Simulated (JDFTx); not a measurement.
System: NaCl, space group Fm-3m (No. 225).

The given structure:
```xyz
2
Lattice="0.0000 2.8487 2.8487 2.8487 0.0000 2.8487 2.8487 2.8487 0.0000" Properties=species:S:1:pos:R:3 pbc="T T T"
Cl    2.8487    2.8487    2.8487
Na    0.0000    0.0000    0.0000
```

Computed with JDFTx 1.7.0 (patched build): plane-wave DFT, no spin polarisation; elastic constants in Voigt order on the axes of the given cell. Level: PBE.

k mesh 6×6×6; occupations Fermi–Dirac; smearing width 0.05 eV; potentials PseudoDojo SR PBE 0.5 standard; wave cutoff 1197 eV; density cutoff 9578 eV.

Predict the Young's modulus as a surface whose radius and colour give its value in each direction.

Over all directions E runs from 31 to 43 GPa, a ratio of 1.35. E is 43 GPa along x, y and z alike, and 31 GPa along the body diagonal x + y + z. The Hill averages are K = 24 GPa and G = 14 GPa; K/G = 1.66.

Stiffness matrix C (GPa), Voigt order:
|  | xx | yy | zz | yz | xz | xy |
| --- | --- | --- | --- | --- | --- | --- |
| xx | 47.4 | 11.9 | 11.9 | 0.0 | 0.0 | 0.0 |
| yy | 11.9 | 47.4 | 11.9 | 0.0 | 0.0 | 0.0 |
| zz | 11.9 | 11.9 | 47.4 | 0.0 | 0.0 | 0.0 |
| yz | 0.0 | 0.0 | 0.0 | 12.3 | 0.0 | 0.0 |
| xz | 0.0 | 0.0 | 0.0 | 0.0 | 12.3 | 0.0 |
| xy | 0.0 | 0.0 | 0.0 | 0.0 | 0.0 | 12.3 |

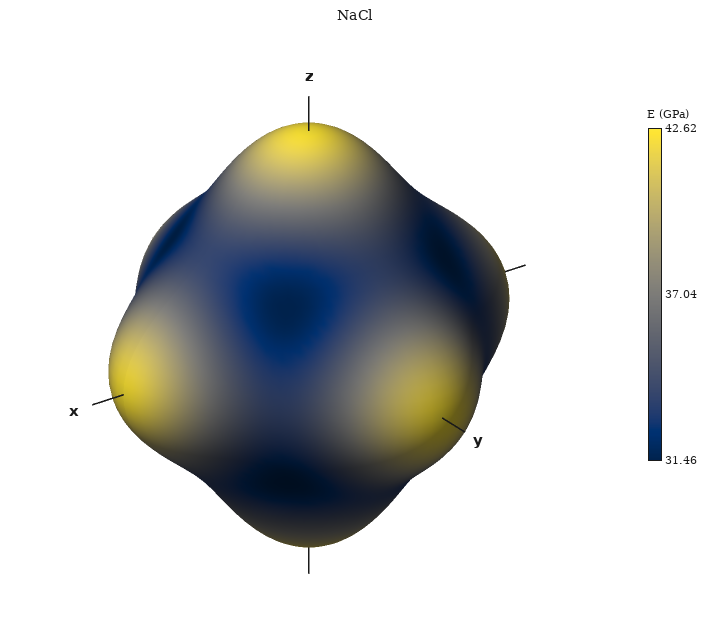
